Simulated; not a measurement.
# How the atoms sit in Al₂ZnO₄

Gahnite (Al₂ZnO₄) in the cubic space group Fd3̄m, a = 8.118 Å. Cell and atoms were relaxed with PBE with D3(BJ) dispersion.

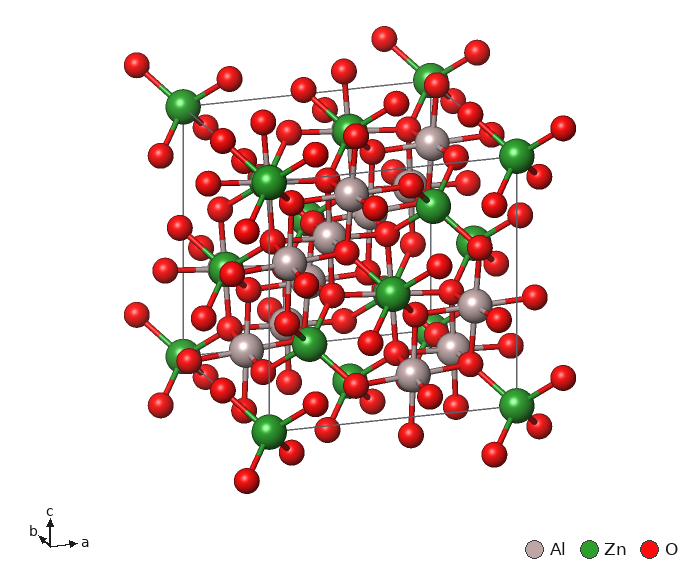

Thin lines mark the conventional cell. Atoms beyond the cell are drawn where they complete the neighbours of those inside.

Around each Al lie six O, at the corners of a distorted octahedron, 1.92 Å away. Each Zn has four O neighbours, 1.96 Å away, at the corners of a regular tetrahedron. The AlO₆ octahedra share edges with one another. No two ZnO₄ tetrahedra have an atom in common. Each O is bound to three Al and one Zn. The bonds link all atoms into one three-dimensional net.

The conventional cell holds 8 formula units in 534.9 Å³, which makes a density of 4.55 g/cm³. The relaxed cell's volume is 1.2 % larger than the measured one.

Cost of the run (cell relaxation, PBE-D3(BJ), Al2ZnO4, 14 atoms, k-mesh 6×6×6, cutoff 420 eV): 13 s of wall time on 4 threads of Arm Neoverse V1, shared host.
